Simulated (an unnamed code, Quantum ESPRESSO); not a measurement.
# Lattice dynamics of SiC (Moissanite 3C) in two programs

Wanted: phonon bands, density of states and zone-centre response of SiC (Moissanite 3C).

Main program and level: Quantum ESPRESSO 7.5; DFT LDA, scalar-relativistic, plane waves, PseudoDojo norm-conserving pseudopotentials.

**Measured values to reproduce.**

For SiC, 3C polytype (zincblende) (single crystals from silicon oxide and carbon black reaction at 2800 K, annealed in air), “On melting of silicon carbide under pressure” (2012, arxiv:1210.3244) quotes earlier work: lattice constant a (a of cubic 3C-SiC starting crystals) 4.357 Å [Starting-material characterisation; no method, uncertainty or temperature given].

“Insight into the structural, elastic and electronic properties of a new orthorhombic 6O-SiC polytype” (2020, pmc:7200658) quotes from earlier work for SiC, cubic 3C zincblende (literature value): band gap (indirect gap) 2.4 eV [literature value; measurement temperature and method not stated].

“Infrared properties of SiC particles” (1999, arxiv:astro-ph/9903031) quotes from earlier work for SiC, 3C (beta, cubic zinc blende) (literature average; scatter up to 0.2): ε∞ (high-frequency dielectric constant) 6.49 [average of published experimental values; polytype label garbled in the row, 3C inferred …].

“The effects of helium, strontium, and silver triple ions implanted into SiC” (2023, pmc:10585298) reports for SiC, zincblende 3C (polycrystalline, some 6H present), by Raman spectroscopy, 532 nm (un-implanted polycrystalline wafer, mainly 3C with some 6H): Raman mode (TO, upper component of the split transverse peak) about 794.3 cm⁻¹ [polycrystalline mixed 3C/6H wafer; TO peak is split, unlike ideal 3C].

For SiC, 3C (zinc blende) (high-purity CVD 3C-SiC wafer, 292 K), “Optical properties of silicon carbide for astrophysical applications I. New laboratory infrared reflectance spectra and optical constants” (2008, arxiv:0803.1210) gives, by FTIR reflectance, classical dispersion analysis: infrared mode (TO at Gamma) about 797.5 cm⁻¹ [TO position from reflectance band and dispersion fit; imperfect surface polish].

**1. Set-up**

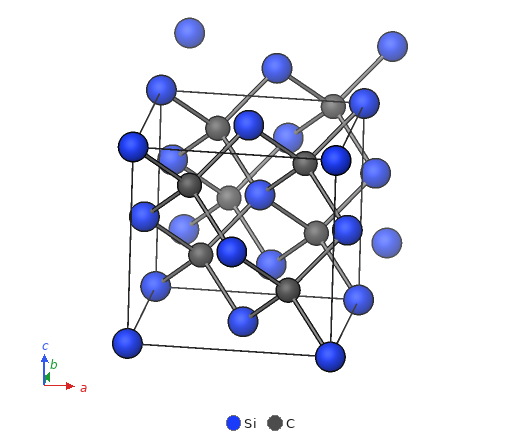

The cell as given, slightly off an axis (silicon blue, carbon dark grey). 1×2×1 cells are drawn. This picture shows the conventional cell, with its axes. Bonds to atoms that aren't drawn are left out. Some periodic images of atoms are drawn too.

**2. A first look**

Before anything dear is run, a loose run with smearing shows whether this is a metal and how far the cell is from rest.

File probe.in:

```
 &control
    calculation='scf',
    prefix='x',
    outdir='./tmp',
    pseudo_dir='./pseudo',
    tprnfor=.true.,
    tstress=.true.,
    verbosity='high',
 /
 &system
    ibrav=2,
    celldm(1)=8.23542645,
    nat=2,
    ntyp=2,
    ecutwfc=82.0,
    occupations='smearing',
    smearing='gaussian',
    degauss=0.01,
 /
 &electrons
    conv_thr=1.0d-07,
    mixing_beta=0.7,
    electron_maxstep=100,
 /
ATOMIC_SPECIES
 Si     28.0850  Si.upf
 C      12.0110  C.upf
ATOMIC_POSITIONS crystal
 Si     0.000000000   0.000000000   0.000000000
 C      0.250000000   0.250000000   0.250000000
K_POINTS automatic
 8 8 8 0 0 0
```

On the command line:

```console
> OMP_NUM_THREADS=1 mpirun -n 8 pw.x -nk 8 -in probe.in > probe.out
```

Log:

```text
[banners, grids, parts of the stress and lines that vanish by symmetry left out]
Program PWSCF v.7.5
     bravais-lattice index     =            2
     lattice parameter (alat)  =       8.2354  a.u.
[...]
kinetic-energy cutoff     =      82.0000  Ry
     charge density cutoff     =     328.0000  Ry
     scf convergence threshold =      1.0E-07
[...]
Exchange-correlation= SLA  PW   NOGX NOGC
                           (   1   4   0   0   0   0   0)
[...]
24 Sym. Ops. (no inversion) found
[...]
(     0          1          0      )
                  (     0          0          1      )
[...]
(  0.0000000  1.0000000  0.0000000 )
                  (  0.0000000  0.0000000  1.0000000 )
[...]
(     1          0         -1      )
                  (     0          0         -1      )
[...]
(  0.0000000  1.0000000  0.0000000 )
[...]
(    -1          0          1      )
                  (    -1          0          0      )
[...]
(  0.0000000  0.0000000  1.0000000 )
                  (  0.0000000 -1.0000000  0.0000000 )
[...]
number of k points=    29  Gaussian smearing, width (Ry)=  0.0100
[...]
End of self-consistent calculation
[...]
the Fermi energy is     9.9920 ev
!    total energy              =     -20.63318243 Ry
[...]
convergence has been achieved in   8 iterations
[...]
atom    1 type  1   force =     0.00000000    0.00000000    0.00000000
     atom    2 type  2   force =     0.00000000   -0.00000000    0.00000000
[...]
Total force =     0.000000     Total SCF correction =     0.000000
[...]
total   stress  (Ry/bohr**3)                   (kbar)     P=      -49.51
[...]
XML data file, charge density, pseudopotentials, collected wavefunctions

   JOB DONE.
```

Elapsed: 3.1 s, on 8 MPI ranks of Intel Xeon at 2.70GHz, shared host; 22 s of CPU time.

Read from the output:

```
volume per atom   : 10.35 Å³
pressure          : -4.951 GPa
gap on the k-mesh : 1.328 eV
```

A gap of 1.3 eV opens on this mesh, so the crystal is taken as an insulator; the start stands at -5.0 GPa.

**3. Relaxing the cell and atoms**

Frequencies change by per cents with a per cent of volume, so the structure is first brought to rest at this level of theory.

File relax.in:

```
 &control
    calculation='vc-relax',
    prefix='x',
    outdir='./tmp',
    pseudo_dir='./pseudo',
    tprnfor=.true.,
    tstress=.true.,
    forc_conv_thr=2.0d-05,
    etot_conv_thr=1.0d-07,
    nstep=40,
 /
 &system
    ibrav=2,
    celldm(1)=8.23542645,
    nat=2,
    ntyp=2,
    ecutwfc=82.0,
    occupations='fixed',
    nbnd=6,
 /
 &electrons
    conv_thr=1.0d-11,
    mixing_beta=0.7,
    electron_maxstep=100,
 /
 &ions
 /
 &cell
    press_conv_thr=0.2,
 /
ATOMIC_SPECIES
 Si     28.0850  Si.upf
 C      12.0110  C.upf
ATOMIC_POSITIONS crystal
 Si     0.000000000   0.000000000   0.000000000
 C      0.250000000   0.250000000   0.250000000
K_POINTS automatic
 12 12 12 0 0 0
```

On the command line:

```console
> OMP_NUM_THREADS=1 mpirun -n 8 pw.x -nk 8 -in relax.in > relax.out
```

Log:

```text
[banners, grids, parts of the stress and lines that vanish by symmetry left out]
[banner, memory and clock lines left out]
Program PWSCF v.7.5

[...]
kinetic-energy cutoff     =      82.0000  Ry
     charge density cutoff     =     328.0000  Ry
     scf convergence threshold =      1.0E-11
[...]
energy convergence thresh.=      1.0E-07
     force convergence thresh. =      2.0E-05
     press convergence thresh. =      2.0E-01
     Exchange-correlation= SLA  PW   NOGX NOGC
                           (   1   4   0   0   0   0   0)
[...]
24 Sym. Ops. (no inversion) found
[...]
number of k points=    72
[...]
End of self-consistent calculation
[...]
highest occupied, lowest unoccupied level (ev):     9.2522   10.5812
!    total energy              =     -20.63327135 Ry
[...]
convergence has been achieved in  18 iterations
[...]
atom    1 type  1   force =     0.00000000    0.00000000    0.00000000
     atom    2 type  2   force =     0.00000000    0.00000000    0.00000000
     Total force =     0.000000     Total SCF correction =     0.000000
[...]
total   stress  (Ry/bohr**3)                   (kbar)     P=      -49.65
[...]
number of bfgs steps    =   0
[...]
CELL_PARAMETERS (alat=  8.23542645)
[...]
ATOMIC_POSITIONS (crystal)
Si              -0.0000000000        0.0000000000       -0.0000000000
C                0.2500000000        0.2500000000        0.2500000000
[...]
New effective cutoffs (rho, wfc):  333.32   83.39
[...]
End of self-consistent calculation
[...]
highest occupied, lowest unoccupied level (ev):     9.5730   10.8813
!    total energy              =     -20.63379970 Ry
[...]
convergence has been achieved in  10 iterations
[...]
atom    1 type  1   force =     0.00000000    0.00000000    0.00000000
     atom    2 type  2   force =     0.00000000    0.00000000   -0.00000000
     Total force =     0.000000     Total SCF correction =     0.000000
[...]
total   stress  (Ry/bohr**3)                   (kbar)     P=        6.45
[...]
number of bfgs steps    =   1
[...]
CELL_PARAMETERS (alat=  8.23542645)
[...]
ATOMIC_POSITIONS (crystal)
Si              -0.0000000000        0.0000000000       -0.0000000000
C                0.2500000000        0.2500000000        0.2500000000
[...]
New effective cutoffs (rho, wfc):  332.67   83.23
[...]
End of self-consistent calculation
[...]
highest occupied, lowest unoccupied level (ev):     9.5362   10.8469
!    total energy              =     -20.63380804 Ry
[...]
convergence has been achieved in  12 iterations
[...]
atom    1 type  1   force =     0.00000000   -0.00000000   -0.00000000
     atom    2 type  2   force =    -0.00000000    0.00000000   -0.00000000
     Total force =     0.000000     Total SCF correction =     0.000000
[...]
total   stress  (Ry/bohr**3)                   (kbar)     P=       -0.21
[...]
number of bfgs steps    =   2
[...]
small trust_radius: resetting bfgs history
[...]
CELL_PARAMETERS (alat=  8.23542645)
[...]
ATOMIC_POSITIONS (crystal)
Si              -0.0000000000       -0.0000000000       -0.0000000000
C                0.2500000000        0.2500000000        0.2500000000
[...]
New effective cutoffs (rho, wfc):  332.70   83.24
[...]
End of self-consistent calculation
[...]
highest occupied, lowest unoccupied level (ev):     9.5375   10.8482
!    total energy              =     -20.63380805 Ry
[...]
convergence has been achieved in   7 iterations
[...]
atom    1 type  1   force =     0.00000000   -0.00000000    0.00000000
     atom    2 type  2   force =    -0.00000000    0.00000000   -0.00000000
     Total force =     0.000000     Total SCF correction =     0.000000
[...]
total   stress  (Ry/bohr**3)                   (kbar)     P=        0.03
[...]
bfgs converged in   4 scf cycles and   3 bfgs steps
[...]
End of BFGS Geometry Optimization
     Final enthalpy           =     -20.6338080513 Ry
     File ./tmp/x.bfgs deleted, as requested
[...]
CELL_PARAMETERS (alat=  8.23542645)
[...]
ATOMIC_POSITIONS (crystal)
Si              -0.0000000000       -0.0000000000       -0.0000000000
C                0.2500000000        0.2500000000        0.2500000000
[...]
Final scf calculation at the relaxed structure.
[...]
kinetic-energy cutoff     =      82.0000  Ry
     charge density cutoff     =     328.0000  Ry
     scf convergence threshold =      1.0E-13
[...]
press convergence thresh. =      2.0E-01
     Exchange-correlation= SLA  PW   NOGX NOGC
                           (   1   4   0   0   0   0   0)
[...]
24 Sym. Ops. (no inversion) found
[...]
number of k points=    72
[...]
c_bands:  1 eigenvalues not converged
     c_bands:  1 eigenvalues not converged
     c_bands:  1 eigenvalues not converged
     c_bands:  1 eigenvalues not converged
     c_bands:  1 eigenvalues not converged
     c_bands:  1 eigenvalues not converged
[...]
End of self-consistent calculation
[...]
highest occupied, lowest unoccupied level (ev):     9.5377   10.8482
!    total energy              =     -20.63379392 Ry
[...]
convergence has been achieved in  13 iterations
[...]
atom    1 type  1   force =     0.00000000    0.00000000    0.00000000
     atom    2 type  2   force =    -0.00000000   -0.00000000    0.00000000
     Total force =     0.000000     Total SCF correction =     0.000000
[...]
total   stress  (Ry/bohr**3)                   (kbar)     P=       -0.16
[...]
XML data file, charge density, pseudopotentials, collected wavefunctions
```

The job ended after 15 s (8 MPI ranks).

Step by step:

```tsv
step	energy less that of the first step (eV)	largest force (eV/Å)	pressure (GPa)	volume (Å³)
1	0.0000	0.0000	-4.96	20.69
2	-0.0072	0.0000	0.65	20.17
3	-0.0073	0.0000	-0.02	20.23
4	-0.0073	0.0000	0.00	20.23
5	-0.0071	0.0000	-0.02	20.23
```

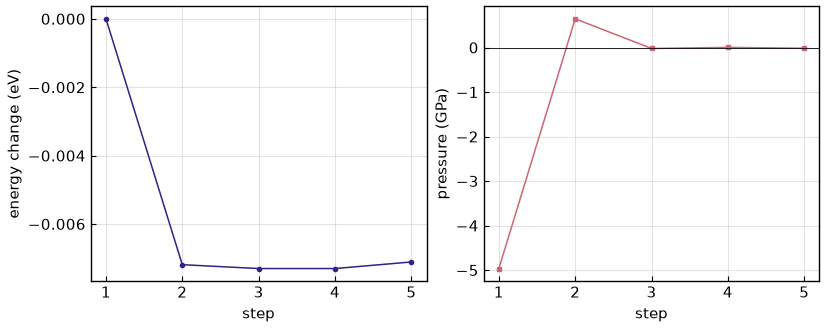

Energy and pressure along the relaxation.

```tsv
conventional cell, symmetrised	before	after	change
a (Å)	4.358	4.325	-0.8 %
b (Å)	4.358	4.325	-0.8 %
c (Å)	4.358	4.325	-0.8 %
volume (Å³/atom)	10.35	10.11	-2.2 %
```

Final coordinates:

```
Si C
1.0
    -2.16262    0.00000    2.16262
     0.00000    2.16262    2.16262
    -2.16262    2.16262    0.00000
Si C
1 1
Cartesian
  0.0000 0.0000 0.0000
  -1.0813 1.0813 1.0813
```

The last row of the table of steps is pw.x's closing run on a basis chosen anew for the final cell, so its energy can jump.

This step gave:

```
volume per atom   : 10.11 Å³
pressure          : -0.016 GPa
gap on the k-mesh : 1.311 eV
```

The volume changes by -2.2 % from the cell with which this run began.

**4. Self-consistent run for the response**

The response is built on this ground state, so it is converged far tighter than an energy would need. With a gap, occupations are fixed, which also allows the response to an electric field.

File scf.in:

```
 &control
    calculation='scf',
    prefix='x',
    outdir='./tmp',
    pseudo_dir='./pseudo',
    tprnfor=.true.,
    tstress=.true.,
 /
 &system
    ibrav=2,
    celldm(1)=8.17352185,
    nat=2,
    ntyp=2,
    ecutwfc=82.0,
    occupations='fixed',
    nbnd=6,
 /
 &electrons
    conv_thr=1.0d-12,
    mixing_beta=0.7,
    electron_maxstep=100,
 /
ATOMIC_SPECIES
 Si     28.0850  Si.upf
 C      12.0110  C.upf
ATOMIC_POSITIONS crystal
 Si     0.000000000   0.000000000   0.000000000
 C      0.250000000   0.250000000   0.250000000
K_POINTS automatic
 12 12 12 0 0 0
```

On the command line:

```console
> OMP_NUM_THREADS=1 mpirun -n 8 pw.x -nk 8 -in scf.in > scf.out
```

Log:

```text
[banners, grids, parts of the stress and lines that vanish by symmetry left out]
[banner, memory and clock lines left out]
Program PWSCF v.7.5

[...]
kinetic-energy cutoff     =      82.0000  Ry
     charge density cutoff     =     328.0000  Ry
     scf convergence threshold =      1.0E-12
[...]
Exchange-correlation= SLA  PW   NOGX NOGC
                           (   1   4   0   0   0   0   0)
[...]
24 Sym. Ops. (no inversion) found
[...]
number of k points=    72
[...]
End of self-consistent calculation
[...]
highest occupied, lowest unoccupied level (ev):     9.5377   10.8482
!    total energy              =     -20.63379392 Ry
[...]
convergence has been achieved in  17 iterations
[...]
atom    1 type  1   force =     0.00000000    0.00000000   -0.00000000
     atom    2 type  2   force =    -0.00000000    0.00000000   -0.00000000
     Total force =     0.000000     Total SCF correction =     0.000000
[...]
total   stress  (Ry/bohr**3)                   (kbar)     P=       -0.16
[...]
XML data file, charge density, pseudopotentials, collected wavefunctions
```

The job ended after 4.9 s (8 MPI ranks).

The cell stands at -0.016 GPa, close enough for phonons.

(Part 1 of 4 ends here.)

[Host names and launcher messages were left out of these logs when they were recorded.]

[Logs are printed without paths, hosts, clocks, repeated set-up lines and the standing remarks that a program may print on its own settings, such as how far it seeks lower states.]

[Hosts, paths, dates, database ids (printed as entryN), source tags and the programs' standing remarks are cut or masked in the printed files.]
